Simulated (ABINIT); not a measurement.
# LiF: electron bands

LiF (space group P6₃mc, No. 186), a = 3.061 Å and c = 4.807 Å. The plot shows bands calculated in ABINIT with the LDA functional (a plane-wave cutoff of 980 eV). Dots are the computed points. Zero is the top of the valence band.

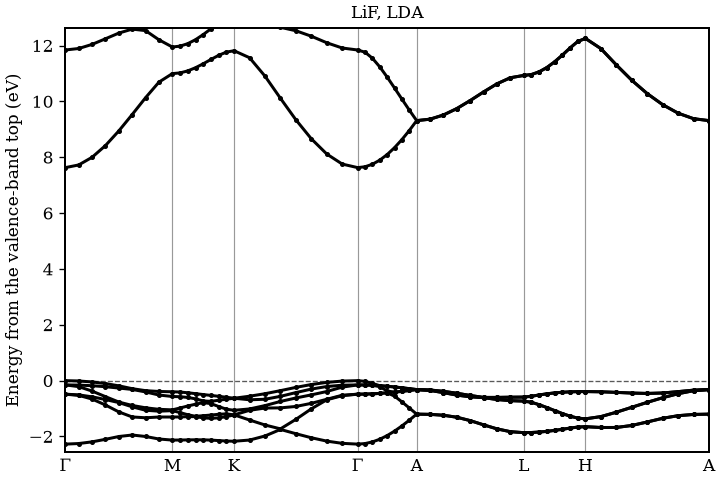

Both band edges lie at Γ on this path. The smallest gap on the path, 7.63 eV, is a vertical one to within 0.01 eV. The top valence bands (6 of them) reach down to −2.3 eV. LDA as a rule gives too small a gap, so the measured one is probably larger. LiF normally takes another structure (Fm3̄m).

| point | highest filled (eV) | lowest empty (eV) | difference (eV) |
| --- | --- | --- | --- |
| Γ | 0.00 | 7.63 | 7.63 |
| M | −0.40 | 10.99 | 11.39 |
| K | −0.63 | 11.81 | 12.44 |
| A | −0.32 | 9.31 | 9.63 |
| L | −0.59 | 10.93 | 11.52 |
| H | −0.39 | 12.26 | 12.65 |

Wall times in the study that this comes from, which may hold more runs than are used here (ABINIT, LDA, LiF, 4 atoms, cutoff 36 Ha), all on 1 thread of Arm Neoverse V1, shared host:

| run | k-mesh | wall time |
| --- | --- | --- |
| SCF | 6×6×4 | 21 s |
| bands | – | 36 s |

Each time is that of one step. Some steps read the files of earlier runs, which need not all be listed here.
